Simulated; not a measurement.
Single-point calculation, with input and output: CoO (part 1 of 2)

- system: CoO (4 atoms in the cell)
- method: DFT, PBE, plane waves, PAW, spin-polarised

The structure derives from a Materials Project entry. Figures and captions count atoms from 1; the log counts them from 0 in places.

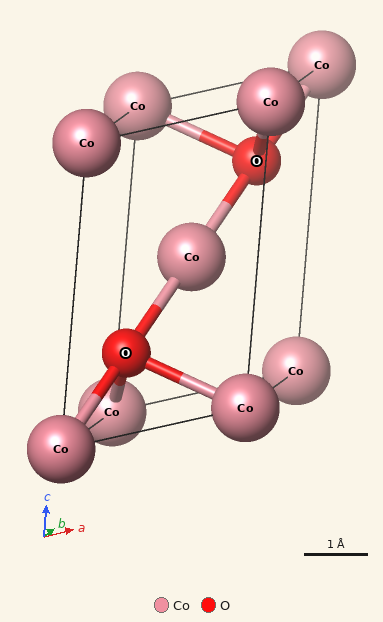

The structure (ball-and-stick view of the cell of the calculation, seen slightly off an axis).

**Input**
```yaml
crystal:
  lattice:
    - [1.5453433643, -2.6766132222, 0.0]
    - [3.0906867287, 0.0, 0.0]
    - [1.5453433643, -0.8922044074, 4.5969874292]
  atoms:
    - { symbol: Co, position: [0.0, 1.0, 0.0], spin: 2.7 }
    - { symbol: Co, position: [0.5, 0.5, 0.5], spin: 2.7 }
    - { symbol: O, position: [0.75, 0.75, 0.75], spin: 0.34 }
    - { symbol: O, position: [0.25, 0.25, 0.25], spin: 0.34 }
kpoints:
  mp_grid: { grid: [12, 12, 12] }
hamiltonian:
  xc: pbe
scf:
  occupations: { method: tetrahedron_uncorrected }
  lower_state_search: standard
output:
  forces: true
  eigenvalues: true
  stress: true
magnetization:
  spin_polarized: true
```

Launched with:
```bash
dft run input.yaml --threads 1 --pin off --max-ram 2560MiB --backend cpu --events-out ev --progress --plain --runs-dir out
```

**Log**
```
Engine: dft, x86_64-unknown-linux-gnu
Pseudopotentials: kind: paw
Pseudopotential: Co, paw, valence charge 17, recommended cutoff 420 eV (normal), Co.paw
Pseudopotential: O, paw, valence charge 6, recommended cutoff 420 eV (normal), O.paw
Functional definition: PBE
  parameter kappa = 0.804
  parameter beta = 0.06672455060314922
  exchange = pbe_x(kappa = kappa, mu = beta*pi^2/3)
  correlation = pbe_c(beta = beta)
Crystal: 4 atoms, lattice volume = 38.029 Å³
Basis set: ecut = 420 eV, 741 PW (Γ), exchange–correlation on 48×48×72 points (8 copies of the dense FFT grid, shifted against one another)
Bands: 32, of which v1, the nominal top of the filled ones, is band 23 counted from 1 (22 counted from 0)
Symmetry: 24 space group operations
Space group: R-3m (ITA 166), of the structure as read, at distance tolerance 3.4e-5 Å
Magnetic group: BNS 166.97 (UNI 1327), of the structure as read, at distance tolerance 3.4e-5 Å
k-points: 189 of 1728
Non-local potential: Co, projectors of the file, l = 0: 3, l = 1: 2, l = 2: 3, l = 3: 1
Non-local potential: O, projectors of the file, l = 0: 2, l = 1: 2, l = 2: 1
PAW form: soft (Blöchl's): semilocal exchange-correlation on the pseudo side does not see the compensation charge
PAW one-centre angular grid: Co, 590 points (default); XC on 64 Gauss nodes
PAW one-centre angular grid: O, 110 points (default); XC on 64 Gauss nodes
Initial density: superposition of atomic densities (chi_scale 0.1, normalization cell, long waves kept (reshape's long-wave potential 0.00 eV rms))
Starting moments: Σ|m| = 6.08 μB on 4 of 4 sites
Initial wavefunctions: pseudopotential atomic-orbital guess
Functional: x = pbe(κ = 0.804, μ = 0.2195149727645171), c = pbe(β = 0.06672455060314922)
SCF iter   1: F=—  HF=-11389.697379 eV  |F-HF|=—  |Δ(HF+E_count)|=         —  Δρ=3.93e-1 (↑1.29e-1 ↓3.93e-1)  dr2=7.02e1  dr2_m=1.01e1  M=2.321 μB ∫|m|=2.321 μB  β_m=0.30  ethr=3.10e-3  ⟨swp⟩=5.8  Hψ=44404  notcnv=0
preconditioner: auto → Kerker (q_TF=auto, 2.816 Å⁻¹)  [metal: no gap  n_scr=16 (ndim 8)  ℏωp=33.0 eV  f_vac=0.000]
spin=Collinear: Kerker preconditioning applied to the charge; magnetization (m = ρ↑ − ρ↓) channel mixes plain (no charge-response kernel on spin).
SCF iter   2: F=—  HF=-11384.543054 eV  |F-HF|=—  |Δ(HF+E_count)|=    5.15e0  Δρ=1.47e-1 (↑5.58e-2 ↓1.47e-1)  dr2=4.88e0  dr2_m=2.00e0  M=5.707 μB ∫|m|=5.709 μB  β_m=0.30  ethr=3.10e-3  ⟨swp⟩=3.0  Hψ=29524  notcnv=0  defer=1094
SCF iter   3: F=—  HF=-11383.899252 eV  |F-HF|=—  |Δ(HF+E_count)|=   6.44e-1  Δρ=6.91e-2 (↑3.32e-2 ↓6.91e-2)  dr2=7.47e-1  dr2_m=5.75e-1  M=5.464 μB ∫|m|=5.467 μB  β_m=0.30  ethr=3.10e-3  ⟨swp⟩=2.7  Hψ=23463  notcnv=0  defer=1000
SCF iter   4: F=—  HF=-11384.200845 eV  |F-HF|=—  |Δ(HF+E_count)|=   3.02e-1  Δρ=3.74e-2 (↑3.02e-2 ↓3.74e-2)  dr2=1.16e0  dr2_m=4.35e-2  M=4.868 μB ∫|m|=4.874 μB  β_m=0.30  ethr=1.62e-3  ⟨swp⟩=2.5  Hψ=26686  notcnv=0  defer=991
Mixer restart at iter 4: flushing history
spin-set hold released at iteration 4 (site moments contracting): the magnetisation degrees of freedom join the quasi-Newton model from the next iteration; the mixer history was flushed
SCF iter   5: F=—  HF=-11384.059921 eV  |F-HF|=—  |Δ(HF+E_count)|=   1.41e-1  Δρ=4.12e-2 (↑2.46e-2 ↓4.12e-2)  dr2=8.39e-2  dr2_m=3.64e-1  M=5.484 μB ∫|m|=5.493 μB  β_m=0.29  ethr=1.62e-3  ⟨swp⟩=2.3  Hψ=17503  notcnv=0  defer=993
SCF iter   6: F=—  HF=-11384.104132 eV  |F-HF|=—  |Δ(HF+E_count)|=   4.42e-2  Δρ=3.37e-2 (↑2.23e-2 ↓3.37e-2)  dr2=4.37e-2  dr2_m=2.65e-1  M=5.528 μB ∫|m|=5.539 μB  β_m=0.05  ethr=1.82e-4  ⟨swp⟩=2.0  Hψ=17210  notcnv=0  defer=986
SCF iter   7: F=—  HF=-11384.117684 eV  |F-HF|=—  |Δ(HF+E_count)|=   1.36e-2  Δρ=2.02e-2 (↑2.02e-2 ↓1.95e-2)  dr2=2.53e-2  dr2_m=1.25e-1  M=5.424 μB ∫|m|=5.435 μB  β_m=0.12  ethr=9.50e-5  ⟨swp⟩=2.3  Hψ=17414  notcnv=0  defer=986
SCF iter   8: F=—  HF=-11384.166810 eV  |F-HF|=—  |Δ(HF+E_count)|=   4.91e-2  Δρ=1.47e-2 (↑1.47e-2 ↓1.15e-2)  dr2=4.83e-2  dr2_m=4.44e-2  M=5.522 μB ∫|m|=5.538 μB  β_m=0.33  ethr=5.50e-5  ⟨swp⟩=2.3  Hψ=17217  notcnv=0  defer=985
SCF iter   9: F=—  HF=-11384.208290 eV  |F-HF|=—  |Δ(HF+E_count)|=   4.15e-2  Δρ=8.03e-3 (↑2.73e-3 ↓8.03e-3)  dr2=1.16e-2  dr2_m=8.09e-3  M=5.849 μB ∫|m|=5.881 μB  β_m=0.55  ethr=5.50e-5  ⟨swp⟩=3.0  Hψ=24029  notcnv=0  defer=996
SCF iter  10: F=—  HF=-11384.209838 eV  |F-HF|=—  |Δ(HF+E_count)|=   1.55e-3  Δρ=1.68e-3 (↑1.68e-3 ↓1.64e-3)  dr2=3.14e-4  dr2_m=6.81e-4  M=5.848 μB ∫|m|=5.879 μB  β_m=0.77  ethr=2.53e-5  ⟨swp⟩=2.2  Hψ=17578  notcnv=0  defer=998
SCF iter  11: F=—  HF=-11384.210514 eV  |F-HF|=—  |Δ(HF+E_count)|=   6.76e-4  Δρ=6.98e-4 (↑4.97e-4 ↓6.98e-4)  dr2=1.33e-4  dr2_m=2.85e-5  M=5.874 μB ∫|m|=5.908 μB  β_m=0.83  ethr=6.84e-7  ⟨swp⟩=2.7  Hψ=23327  notcnv=0  defer=998
SCF iter  12: F=—  HF=-11384.210555 eV  |F-HF|=—  |Δ(HF+E_count)|=   4.16e-5  Δρ=4.00e-4 (↑1.48e-4 ↓4.00e-4)  dr2=1.93e-5  dr2_m=1.47e-5  M=5.874 μB ∫|m|=5.908 μB  β_m=0.91  ethr=2.90e-7  ⟨swp⟩=2.7  Hψ=20243  notcnv=0  defer=998
SCF iter  13: F=—  HF=-11384.210599 eV  |F-HF|=—  |Δ(HF+E_count)|=   4.34e-5  Δρ=1.80e-4 (↑7.98e-5 ↓1.80e-4)  dr2=5.96e-6  dr2_m=2.49e-6  M=5.875 μB ∫|m|=5.910 μB  β_m=0.93  ethr=4.19e-8  ⟨swp⟩=2.6  Hψ=23325  notcnv=0  defer=998
SCF iter  14: F=—  HF=-11384.210606 eV  |F-HF|=—  |Δ(HF+E_count)|=   7.17e-6  Δρ=9.31e-5 (↑4.33e-5 ↓9.31e-5)  dr2=2.08e-6  dr2_m=8.55e-7  M=5.876 μB ∫|m|=5.911 μB  β_m=0.97  ethr=1.30e-8  ⟨swp⟩=3.0  Hψ=23743  notcnv=0  defer=998
SCF iter  15: F=—  HF=-11384.210607 eV  |F-HF|=—  |Δ(HF+E_count)|=   5.48e-7  Δρ=2.58e-5 (↑1.83e-5 ↓2.58e-5)  dr2=3.08e-7  dr2_m=4.57e-8  M=5.876 μB ∫|m|=5.910 μB  β_m=0.92  ethr=4.52e-9  ⟨swp⟩=2.2  Hψ=17485  notcnv=0  defer=998
SCF iter  16: F=-11384.210607 eV  HF=-11384.210607 eV  |F-HF|=2.02e-8  |Δ(HF+E_count)|=   2.83e-8  Δρ=1.24e-5 (↑3.06e-6 ↓1.24e-5)  dr2=4.01e-8  dr2_m=1.05e-8  M=5.876 μB ∫|m|=5.910 μB  ethr=2.17e-10  ⟨swp⟩=7.9  Hψ=49534  notcnv=0
SCF 1 converged in 16 iterations: F = -11384.210607 eV  dr2 = 4.01e-8
  greatest PAW one-centre occupation: 1.004 electrons in one spin orbital (limit 2), on the Co atom at site 1 (counted from 0), in its partial waves of l = 1
Symmetry: 12 space group operations
Initial density: read from a saved state, or passed on in memory by an earlier SCF of this step, an earlier step, the calling program or the single point that the run made first
Starting moments: Σ|m| = 5 μB on 2 of 4 sites; this step starts from the density that it was given
```

Time and hardware: the run behind this (4 atoms in its input) needed 52 s of wall time on one thread of Intel Xeon 6975P-C (Granite Rapids), with a peak memory of 0.74 GiB. The host was shared with other jobs. The program was a development build.
